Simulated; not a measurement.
# ZrO2 (Cubic zirconia, Fm-3m): zone-centre modes under pressure, part 2 of 3

Aim: how do the optical modes of ZrO2 (Cubic zirconia, Fm-3m) move with volume?

DFT PBE, scalar-relativistic, plane waves, PAW; PAW set soft_1.

So far. Step 3 (Tight relaxation): The forces vanish by symmetry and the pressure is 0.004 GPa, within the tolerances set. The cell now holds 11.16 Å³/atom.

The database entry behind the starting cell differs from later determinations by our own check (about 0.5 % short), so it need not match the best structure at ambient conditions.

### Step 4. Modes at rest

The modes at rest are the reference of the series, and the response to a field gives the dielectric tensor and the Born charges.

The input, input.yaml:

```yaml
crystal:
  lattice:
    - [0.0, 2.5579416756, 2.5579416756]
    - [2.5579416756, 0.0, 2.5579416756]
    - [2.5579416756, 2.5579416756, 0.0]
  atoms:
    - { symbol: O, position: [0.25, 0.25, 0.25] }
    - { symbol: O, position: [0.75, 0.75, 0.75] }
    - { symbol: Zr, position: [0.0, 0.0, 0.0] }
kpoints:
  mp_grid: { grid: [8, 8, 8] }
hamiltonian:
  xc: pbe
  pseudopotentials: { kind: paw, paw: { folder: soft_1 } }
scf:
  occupations: { method: fixed }
output:
  eigenvalues: true
phonons:
  method: dfpt
  dielectric: true
  rigid_motions: translations
  raman: true
```

Command:

```bash
dft run input.yaml --threads 4 --pin off --max-ram 10240MiB --backend cpu --events-out ev --progress --plain --runs-dir out
```

Numbers of over 12 decimals in the logs are rounded to 6 here.

The program printed:

```text
[...]
Crystal: 3 atoms, lattice volume = 33.474 Å³
Basis set: ecut = 420 eV, 645 PW (Γ), exchange–correlation on 50×50×50 points (8 copies of the dense FFT grid, shifted against one another)
Bands: 16, of which v1, the nominal top of the filled ones, is band 12 counted from 1 (11 counted from 0)
Symmetry: 48 space group operations
k-points: 95 of 512 (irreducible under 4 space group operations, time reversal used)
[...]
SCF iter   1: F=—  HF=-5323.928875 eV  |F-HF|=—  |Δ(HF+E_count)|=         —  Δρ=5.77e-2  dr2=1.10e0  ethr=3.10e-3  ⟨swp⟩=4.0  Hψ=6647  notcnv=0  defer=190
[...]
SCF iter   8: F=-5323.854336 eV  HF=-5323.854336 eV  |F-HF|=1.14e-10  |Δ(HF+E_count)|=   9.54e-9  Δρ=4.92e-7  dr2=3.99e-11  ethr=1.00e-12  ⟨swp⟩=7.5  Hψ=10531  notcnv=0
SCF 1 converged in 8 iterations: F = -5323.854336 eV  dr2 = 3.99e-11
[...]
DFPT response loops at Γ: preconditioner auto → none (the input reference at scf.mixing.eps_inf says where Resta's filter doesn't serve); β = 0.50; Broyden in place of MSR1
── the response to a field inside a basis, on 10×10×10 k-points: an SCF that follows is theirs, and a resumed run solves both again ──
Bands: 13, of which v1, the nominal top of the filled ones, is band 12 counted from 1 (11 counted from 0)
k-points: 110 of 1000 (irreducible under 12 space group operations)
[...]
Eigensolver: Dense (110 Hₖ)
SCF iter   1: F=—  HF=-5323.854109 eV  |F-HF|=—  |Δ(HF+E_count)|=         —  Δρ=3.49e-4  dr2=6.72e-6  ethr=1.00e-1
[...]
SCF iter   6: F=-5323.854113 eV  HF=-5323.854113 eV  |F-HF|=1.82e-12  |Δ(HF+E_count)|=  3.82e-10  Δρ=7.91e-8  dr2=1.65e-12  ethr=1.66e-12
SCF 1 converged in 6 iterations: F = -5323.854113 eV  dr2 = 1.65e-12
[...]
SCF converged after 8 iterations
Free energy (F): -5323.854336 eV
[...]
Internal energy: -5323.854336 eV  (E = F + TS)
E sigma→0 (E₀):  -5323.854336 eV
Fermi energy:    11.856214 eV
[...]
--- Band table (eV; the first three rows and the last of 95) ---
  k-point 0: bands = [... 8 lower, 6.7125, 11.3288, 11.3288, 11.3288, 15.1764, 15.1764, 18.3202, 21.0377]
  k-point 1: bands = [... 8 lower, 7.1193, 10.9620, 11.0564, 11.0564, 15.4515, 15.4515, 18.7897, 20.5389]
  k-point 2: bands = [... 8 lower, 8.0823, 10.2314, 10.5745, 10.5745, 15.8469, 15.8469, 18.5716, 20.4058]
  k-point 94: bands = [... 8 lower, 9.5041, 9.5041, 10.4952, 11.6588, 16.2335, 16.3612, 18.0138, 18.0138]
--- Phonons (Γ-DFPT): 2 representative perturbations + reference, on 95 of 512 k-points (Σ response iterations 6) ---
  k mesh reduced under 4 symmetry operations, with k and −k counted as one. Each operation leaves every solved perturbation unchanged. A smaller set is not considered because the run solves the response to a homogeneous field
  ASR residual: 1.403e-4 → 0.000e0 eV/Å²; symmetrization residual: 1.965e-6 eV/Å²
  ASR residual per site (eV/Å²): 1.01e-4 1.01e-4 1.40e-4
  Γ frequencies (cm⁻¹): 0.00 0.00 0.00 217.13 217.13 217.13 548.40 548.40 548.40
  ε∞ (high-frequency dielectric tensor):
        5.812604    -0.000000     0.000000
        0.000000     5.812604     0.000000
       -0.000000    -0.000000     5.812604
  ε⁰ (static dielectric tensor: ions relaxed, cell fixed):
       49.339237     0.000000    -0.000000
        0.000000    49.339237     0.000000
       -0.000000     0.000000    49.339237
  ε⁰ − ε∞ (ionic part):
       43.526633     0.000000    -0.000000
        0.000000    43.526633     0.000000
       -0.000000     0.000000    43.526633
  softest optical mode at Γ: 217.13 cm⁻¹; the repairs (sum rule, projections) moved no ω² at Γ by more than (1.42 cm⁻¹)²
  Born effective charges Z* (e; rows j = field, columns β = displacement):
    site 0:
        -2.87531    0.00000   -0.00000
        -0.00000   -2.87531   -0.00000
         0.00000   -0.00000   -2.87531
    site 1:
        -2.87531    0.00000   -0.00000
        -0.00000   -2.87531   -0.00000
         0.00000   -0.00000   -2.87531
    site 2:
         5.75063   -0.00000    0.00000
         0.00000    5.75063    0.00000
         0.00000    0.00000    5.75063
  Z* charge neutrality: 2.339e-5 e pre-enforcement
  k-mesh period / interband length: 28.9 Å / 1.33 Å = 21.69 at k = (0.0000, 0.0000, 0.0000), direct gap 3.848 eV — 14 or more, which is no proof of convergence
  Raman tensors (in the event stream and the table raman_tensors.tsv): an entry may err by 4.9e-3 Å², one of the second-order susceptibility by 3.0e-19 pm/V (basis, points and sum rule); their sum over the sites missed zero by 4.441e-16 Å² ahead of its enforcement
  optical modes at Γ without the LO–TO term, one row a degenerate level:
      ω (cm⁻¹)  modes    IR ((D/Å)²/amu)  static Raman (Å⁴/amu)  depolarisation
        217.13      3            96.6213                 0.0000               —
        548.40      3             0.0000               111.3052           0.750
  optical modes at Γ + LO–TO along q̂ = [1.0000, 0.0000, 0.0000]:
      ω (cm⁻¹)  modes    IR ((D/Å)²/amu)  static Raman (Å⁴/amu)  depolarisation
        217.13      2            64.4142                 0.0000               —
        548.40      3             0.0000               111.3052           0.750
        632.61      1            32.2071                 0.0000               —
  optical modes at Γ + LO–TO along q̂ = [0.0000, 1.0000, 0.0000]:
      ω (cm⁻¹)  modes    IR ((D/Å)²/amu)  static Raman (Å⁴/amu)  depolarisation
        217.13      2            64.4142                 0.0000               —
        548.40      3             0.0000               111.3052           0.750
        632.61      1            32.2071                 0.0000               —
  optical modes at Γ + LO–TO along q̂ = [0.0000, 0.0000, 1.0000]:
      ω (cm⁻¹)  modes    IR ((D/Å)²/amu)  static Raman (Å⁴/amu)  depolarisation
        217.13      2            64.4142                 0.0000               —
        548.40      3             0.0000               111.3052           0.750
        632.61      1            32.2071                 0.0000               —
```

Run time: 49 s. Hardware: 4 threads of INTEL XEON PLATINUM 8581C at 2.30GHz (Emerald Rapids), shared host; peak memory 1.1 GiB.

Numbers from this step:

```yaml
sum_rule_residual_before_enforcement: 1.40e-4 eV/Å²
miss_of_the_charge_sum_rule: 2.34e-5 e
point_group: m-3m
highest_optical_mode_at_the_zone_centre_no_lo_to_term: 548.4 cm⁻¹
lowest_optical_zone_centre_mode: 217.1 cm⁻¹
mean_high_frequency_dielectric_constant: 5.813
largest_born_charge_third_of_the_trace: 5.751 e
mean_static_dielectric_constant: 49.34
top_of_the_zone_centre_spectrum_with_the_field: 632.6 cm⁻¹
```

Without the LO-TO term. Patterns of degenerate modes are one choice out of their space. Modes at Γ, with each element's share of the kinetic energy:

| mode | frequency (cm⁻¹) | symmetry | O % | Zr % |
| --- | --- | --- | --- | --- |
| 1 | 0.0 | acoustic | 26 | 74 |
| 2 | 0.0 | acoustic | 26 | 74 |
| 3 | 0.0 | acoustic | 26 | 74 |
| 4 | 217.1 | T1u | 74 | 26 |
| 5 | 217.1 | T1u | 74 | 26 |
| 6 | 217.1 | T1u | 74 | 26 |
| 7 | 548.4 | T2g | 100 | 0 |
| 8 | 548.4 | T2g | 100 | 0 |
| 9 | 548.4 | T2g | 100 | 0 |

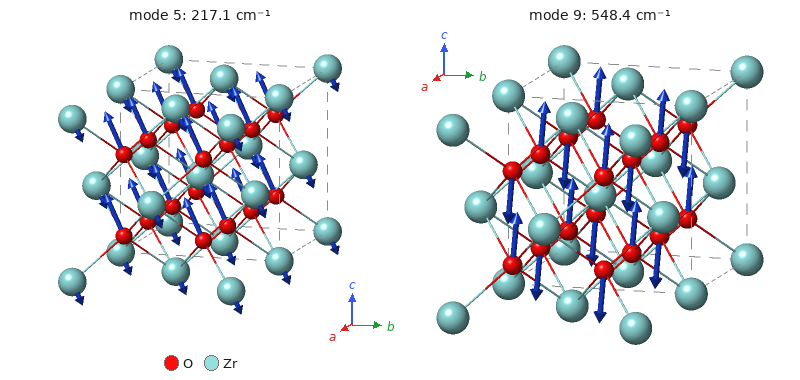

Displacement patterns of modes 5 and 9 at Γ; arrows are exaggerated. 2×1×1 conventional cells are drawn. Some periodic images of atoms are drawn too.

Optical modes at the zone centre, without and with the macroscopic field of the longitudinal modes; each column is sorted by frequency, so a row need not hold one and the same mode. Modes with and without the field, by row:

| rank among optical modes | no field (cm⁻¹) | q along (1, 0, 0) (cm⁻¹) |
| --- | --- | --- |
| 1 | 217.1 | 217.1 |
| 2 | 217.1 | 217.1 |
| 3 | 217.1 | 548.4 |
| 4 | 548.4 | 548.4 |
| 5 | 548.4 | 548.4 |
| 6 | 548.4 | 632.6 |

Born charge (rows field, columns displacement) (e), principal values of the symmetric part by kind of site:

| atom | atoms with these values | low | middle | high | mean |
| --- | --- | --- | --- | --- | --- |
| O1 | 2 | -2.88 | -2.88 | -2.88 | -2.88 |
| Zr3 | 1 | 5.75 | 5.75 | 5.75 | 5.75 |

In full for Zr3:

```
5.75 0.00 0.00
0.00 5.75 0.00
0.00 0.00 5.75
```

High-frequency dielectric tensor:

```
5.81 0.00 0.00
0.00 5.81 0.00
0.00 0.00 5.81
```

Static dielectric tensor (ions relaxed, fixed cell):

```
49.34  0.00  0.00
 0.00 49.34  0.00
 0.00  0.00 49.34
```

Transverse modes. Lines of the infrared spectrum (strongest = 100):

| position (cm⁻¹) | label | relative intensity |
| --- | --- | --- |
| 217 | T1u | 100 |
| 548 | T2g | 0.0 |

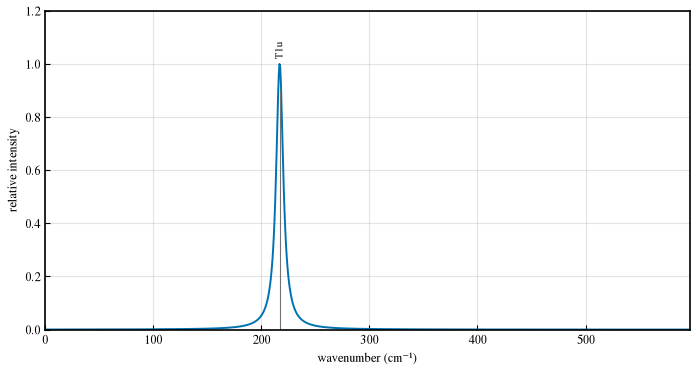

The infrared spectrum, broadened with Lorentzians of width 8 cm⁻¹; bars mark the lines.

Activity x (w_L - w)^4 (n + 1)/w, 532 nm, 300 K; modes without the macroscopic field alone. Raman lines, with heights relative to the strongest:

| position (cm⁻¹) | label | relative intensity |
| --- | --- | --- |
| 217 | T1u | 0.0 |
| 548 | T2g | 100 |

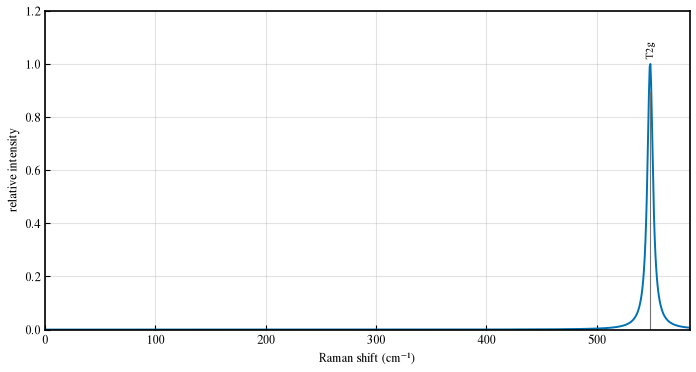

The Raman spectrum, broadened with Lorentzians of width 6 cm⁻¹; bars mark the lines.

Before it was imposed, the acoustic sum rule was missed by 1.4e-4 eV/Å² and the charge sum rule by 2.3e-5 e. Small misses are needed for a sound result but don't prove that mesh and cutoff are converged. The lowest optical mode is real, 217 cm⁻¹.

### Step 5. Ground state of a member: 1.06 times the volume at rest

The cell is set to 1.06 times the volume at rest; symmetry leaves nothing else free, so this is a single point.

input.yaml, the sections that differ from step 4:

```yaml
crystal:
  lattice:
    - [0.0, 2.6081101314, 2.6081101314]
    - [2.6081101314, 0.0, 2.6081101314]
    - [2.6081101314, 2.6081101314, 0.0]
  atoms:
    - { symbol: O, position: [0.25, 0.25, 0.25] }
    - { symbol: O, position: [0.75, 0.75, 0.75] }
    - { symbol: Zr, position: [0.0, 0.0, 0.0] }
output:
  forces: true
  stress: true
  eigenvalues: true
# kpoints, hamiltonian, scf: as in step 4
# phonons: removed
```

The program printed:

```text
[...]
Crystal: 3 atoms, lattice volume = 35.482 Å³
Basis set: ecut = 420 eV, 701 PW (Γ), exchange–correlation on 50×50×50 points (8 copies of the dense FFT grid, shifted against one another)
Bands: 16, of which v1, the nominal top of the filled ones, is band 12 counted from 1 (11 counted from 0)
Symmetry: 48 space group operations
[...]
k-points: 29 of 512
[...]
SCF iter   1: F=—  HF=-5323.795010 eV  |F-HF|=—  |Δ(HF+E_count)|=         —  Δρ=5.19e-2  dr2=9.30e-1  ethr=3.10e-3  ⟨swp⟩=4.0  Hψ=1995  notcnv=0  defer=58
[...]
SCF iter   7: F=-5323.774257 eV  HF=-5323.774257 eV  |F-HF|=3.42e-8  |Δ(HF+E_count)|=   1.05e-7  Δρ=1.63e-5  dr2=8.91e-8  ethr=4.17e-10  ⟨swp⟩=5.4  Hψ=2490  notcnv=0
SCF 1 converged in 7 iterations: F = -5323.774257 eV  dr2 = 8.91e-8
[...]
SCF converged after 7 iterations
Free energy (F): -5323.774257 eV
[...]
Internal energy: -5323.774257 eV  (E = F + TS)
E sigma→0 (E₀):  -5323.774257 eV
Fermi energy:    10.943946 eV
[...]
--- Stress (GPa, compression-positive) ---
      -12.151674       0.000000      -0.000000
       -0.000000     -12.151674      -0.000000
       -0.000000      -0.000000     -12.151674
  P = ⅓ Tr σ = -12.1517 GPa (-121.517 kbar)
--- Band table (eV; the first three rows and the last of 29) ---
  k-point 0: bands = [... 8 lower, 6.1239, 10.4391, 10.4391, 10.4391, 14.0995, 14.0995, 16.9807, 19.4498]
  k-point 1: bands = [... 8 lower, 6.4904, 10.0754, 10.1858, 10.1858, 14.3437, 14.3437, 17.4554, 19.0032]
  k-point 2: bands = [... 8 lower, 7.3662, 9.3575, 9.7287, 9.7287, 14.6954, 14.6954, 17.2386, 18.8867]
  k-point 28: bands = [... 8 lower, 8.6938, 8.6938, 9.6540, 10.7635, 15.0649, 15.1588, 16.6158, 16.6158]
```

Wall time 0.3 s (4 threads); peak memory 0.35 GiB; 0.79 s of CPU time.

Numbers from this step:

```yaml
pressure: -12.15 GPa
gap_on_the_k_mesh: 3.156 eV
volume_per_atom: 11.83 Å³
```

The forces vanish by symmetry, at a pressure of -12.15 GPa.

### Step 6. Zone-centre modes of the member: 1.06 times the volume at rest

The zone-centre modes follow for 1.06 times the volume at rest, with the response to a field.

Changes to input.yaml since step 5:

```diff
@@ -17,4 +17,6 @@
 output:
-  forces: true
-  stress: true
   eigenvalues: true
+phonons:
+  method: dfpt
+  dielectric: true
+  rigid_motions: translations
```

The program printed:

```text
[...]
Crystal: 3 atoms, lattice volume = 35.482 Å³
Basis set: ecut = 420 eV, 701 PW (Γ), exchange–correlation on 50×50×50 points (8 copies of the dense FFT grid, shifted against one another)
Bands: 16, of which v1, the nominal top of the filled ones, is band 12 counted from 1 (11 counted from 0)
Symmetry: 48 space group operations
k-points: 95 of 512 (irreducible under 4 space group operations, time reversal used)
[...]
SCF iter   1: F=—  HF=-5323.795144 eV  |F-HF|=—  |Δ(HF+E_count)|=         —  Δρ=5.19e-2  dr2=9.31e-1  ethr=3.10e-3  ⟨swp⟩=4.0  Hψ=6588  notcnv=0  defer=189
[...]
SCF iter   9: F=-5323.774257 eV  HF=-5323.774257 eV  |F-HF|=9.09e-13  |Δ(HF+E_count)|=  5.98e-10  Δρ=1.12e-7  dr2=2.33e-12  ethr=1.00e-12  ⟨swp⟩=7.1  Hψ=8102  notcnv=0
SCF 1 converged in 9 iterations: F = -5323.774257 eV  dr2 = 2.33e-12
[...]
SCF converged after 9 iterations
Free energy (F): -5323.774257 eV
[...]
Internal energy: -5323.774257 eV  (E = F + TS)
E sigma→0 (E₀):  -5323.774257 eV
Fermi energy:    10.944163 eV
[...]
--- Band table (eV; the first three rows and the last of 95) ---
  k-point 0: bands = [... 8 lower, 6.1240, 10.4393, 10.4393, 10.4393, 14.0994, 14.0994, 16.9811, 19.4499]
  k-point 1: bands = [... 8 lower, 6.4906, 10.0756, 10.1860, 10.1860, 14.3437, 14.3437, 17.4557, 19.0032]
  k-point 2: bands = [... 8 lower, 7.3663, 9.3577, 9.7289, 9.7289, 14.6954, 14.6954, 17.2388, 18.8867]
  k-point 94: bands = [... 8 lower, 8.6939, 8.6939, 9.6542, 10.7637, 15.0650, 15.1588, 16.6157, 16.6157]
[...]
ASR residual: 7.503e-5 → 0.000e0 eV/Å²; symmetrization residual: 1.804e-6 eV/Å²
  ASR residual per site (eV/Å²): 8.17e-6 8.17e-6 7.50e-5
  Γ frequencies (cm⁻¹): 0.00 0.00 0.00 141.28 141.28 141.28 501.75 501.75 501.75
  ε∞ (high-frequency dielectric tensor):
        5.915798    -0.000000    -0.000000
        0.000000     5.915798     0.000000
       -0.000000    -0.000000     5.915798
  ε⁰ (static dielectric tensor: ions relaxed, cell fixed):
      102.824064    -0.000000     0.000000
       -0.000000   102.824064     0.000000
        0.000000     0.000000   102.824064
  ε⁰ − ε∞ (ionic part):
       96.908266    -0.000000     0.000000
       -0.000000    96.908266     0.000000
        0.000000     0.000000    96.908266
[...]
Born effective charges Z* (e; rows j = field, columns β = displacement):
    site 0:
        -2.87413    0.00000   -0.00000
         0.00000   -2.87413    0.00000
        -0.00000    0.00000   -2.87413
    site 1:
        -2.87413    0.00000   -0.00000
        -0.00000   -2.87413   -0.00000
         0.00000    0.00000   -2.87413
    site 2:
         5.74826   -0.00000    0.00000
         0.00000    5.74826    0.00000
         0.00000   -0.00000    5.74826
  Z* charge neutrality: 2.079e-5 e pre-enforcement
[...]
optical modes at Γ without the LO–TO term, one row a degenerate level:
      ω (cm⁻¹)  modes    IR ((D/Å)²/amu)
        141.28      3            96.5418
        501.75      3             0.0000
  optical modes at Γ + LO–TO along q̂ = [1.0000, 0.0000, 0.0000]:
      ω (cm⁻¹)  modes    IR ((D/Å)²/amu)
        141.28      2            64.3612
        501.75      3             0.0000
        589.02      1            32.1806
  optical modes at Γ + LO–TO along q̂ = [0.0000, 1.0000, 0.0000]:
      ω (cm⁻¹)  modes    IR ((D/Å)²/amu)
        141.28      2            64.3612
        501.75      3             0.0000
        589.02      1            32.1806
  optical modes at Γ + LO–TO along q̂ = [0.0000, 0.0000, 1.0000]:
      ω (cm⁻¹)  modes    IR ((D/Å)²/amu)
        141.28      2            64.3612
        501.75      3             0.0000
        589.02      1            32.1806
```

Wall time 4.4 s (4 threads); peak memory 0.55 GiB; 16 s of CPU time.

This step gave:

```
gap on the k-mesh                                       : 3.155 eV
sum-rule residual before enforcement                    : 7.50e-5 eV/Å²
miss of the charge sum rule                             : 2.08e-5 e
highest optical mode at the zone centre (no LO-TO term) : 501.8 cm⁻¹
lowest optical zone-centre mode                         : 141.3 cm⁻¹
mean high-frequency dielectric constant                 : 5.916
largest Born charge (third of the trace)                : 5.748 e
mean static dielectric constant                         : 102.8
top of the zone-centre spectrum with the field          : 589.0 cm⁻¹
```

Without the LO-TO term. Patterns of degenerate modes are one choice out of their space. Modes at Γ, with each element's share of the kinetic energy:

| mode | frequency (cm⁻¹) | symmetry | O % | Zr % |
| --- | --- | --- | --- | --- |
| 1 | 0.0 | acoustic | 26 | 74 |
| 2 | 0.0 | acoustic | 26 | 74 |
| 3 | 0.0 | acoustic | 26 | 74 |
| 4 | 141.3 | T1u | 74 | 26 |
| 5 | 141.3 | T1u | 74 | 26 |
| 6 | 141.3 | T1u | 74 | 26 |
| 7 | 501.8 | T2g | 100 | 0 |
| 8 | 501.8 | T2g | 100 | 0 |
| 9 | 501.8 | T2g | 100 | 0 |

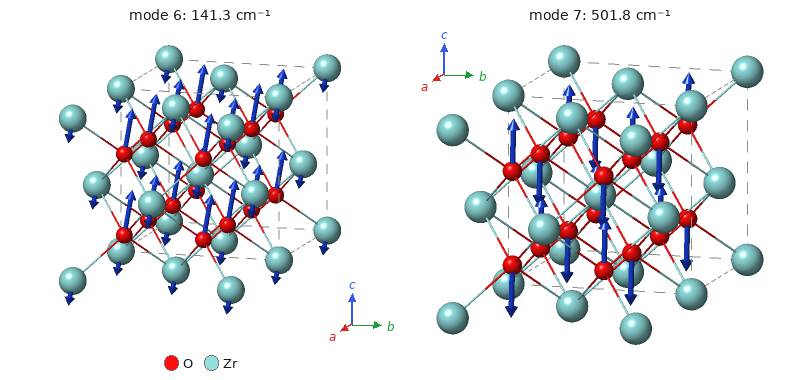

Displacement patterns of modes 6 and 7 at Γ; arrows are exaggerated. 2×1×1 conventional cells are drawn. Some periodic images of atoms are drawn too.

Transverse modes. Infrared lines, with heights relative to the strongest:

| position (cm⁻¹) | label | relative intensity |
| --- | --- | --- |
| 141 | T1u | 100 |
| 502 | T2g | 0.0 |

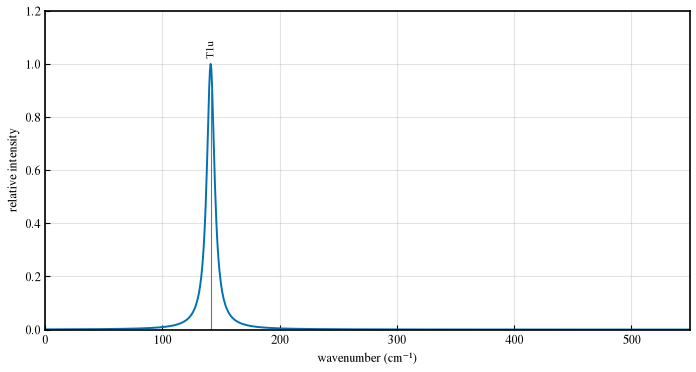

The infrared spectrum, broadened with Lorentzians of width 8 cm⁻¹; bars mark the lines.

Without the LO-TO term the lowest optical mode is real, 141 cm⁻¹, and the highest lies at 501.8 cm⁻¹.

Between step 4 and this run (volume ratio 1.06) the value for the mean static dielectric tensor (ions relaxed, fixed cell) moves from 49.3 to 103 (+108 %).

### Step 7. Ground state of a member: 0.9 times the volume at rest

The cell is set to 0.9 times the volume at rest; symmetry leaves nothing else free, so this is a single point.

input.yaml, the sections that differ from step 6:

```yaml
crystal:
  lattice:
    - [0.0, 2.4696655342, 2.4696655342]
    - [2.4696655342, 0.0, 2.4696655342]
    - [2.4696655342, 2.4696655342, 0.0]
  atoms:
    - { symbol: O, position: [0.25, 0.25, 0.25] }
    - { symbol: O, position: [0.75, 0.75, 0.75] }
    - { symbol: Zr, position: [0.0, 0.0, 0.0] }
output:
  forces: true
  stress: true
  eigenvalues: true
# kpoints, hamiltonian, scf: as in step 6
# phonons: removed
```

The program printed:

```text
[...]
Crystal: 3 atoms, lattice volume = 30.126 Å³
Basis set: ecut = 420 eV, 609 PW (Γ), exchange–correlation on 48×48×48 points (8 copies of the dense FFT grid, shifted against one another)
Bands: 16, of which v1, the nominal top of the filled ones, is band 12 counted from 1 (11 counted from 0)
Symmetry: 48 space group operations
[...]
k-points: 29 of 512
[...]
--- Band table (eV; the first three rows and the last of 29) ---
  k-point 0: bands = [... 8 lower, 7.8465, 13.0580, 13.0580, 13.0580, 17.2291, 17.2291, 20.8781, 24.1255]
  k-point 1: bands = [... 8 lower, 8.3425, 12.6870, 12.7463, 12.7463, 17.5701, 17.5701, 21.3310, 23.5161]
  k-point 2: bands = [... 8 lower, 9.4862, 11.9410, 12.2203, 12.2203, 18.0581, 18.0581, 21.0906, 23.3461]
  k-point 28: bands = [... 8 lower, 11.0992, 11.0992, 12.1246, 13.3934, 18.4795, 18.6733, 20.7288, 20.7288]
[key lines of the parts left out:]
SCF converged after 8 iterations
Free energy (F): -5323.558489 eV
Fermi energy:    13.623729 eV
P = ⅓ Tr σ = 31.0103 GPa (310.103 kbar)
```

It took 0.33 s on 4 threads; peak memory 0.33 GiB.

This step gave:

```yaml
pressure: 31.01 GPa
gap_on_the_k_mesh: 3.605 eV
volume_per_atom: 10.04 Å³
```

The forces vanish by symmetry, at a pressure of 31.01 GPa.

(Continued in part 3 of 3.)

[Logs are printed without paths, hosts, clocks, repeated set-up lines and the standing remarks that a program may print on its own settings, such as how far it seeks lower states.]

[Hosts, paths, dates, database ids (printed as entryN), source tags and the programs' standing remarks are cut or masked in the printed files.]
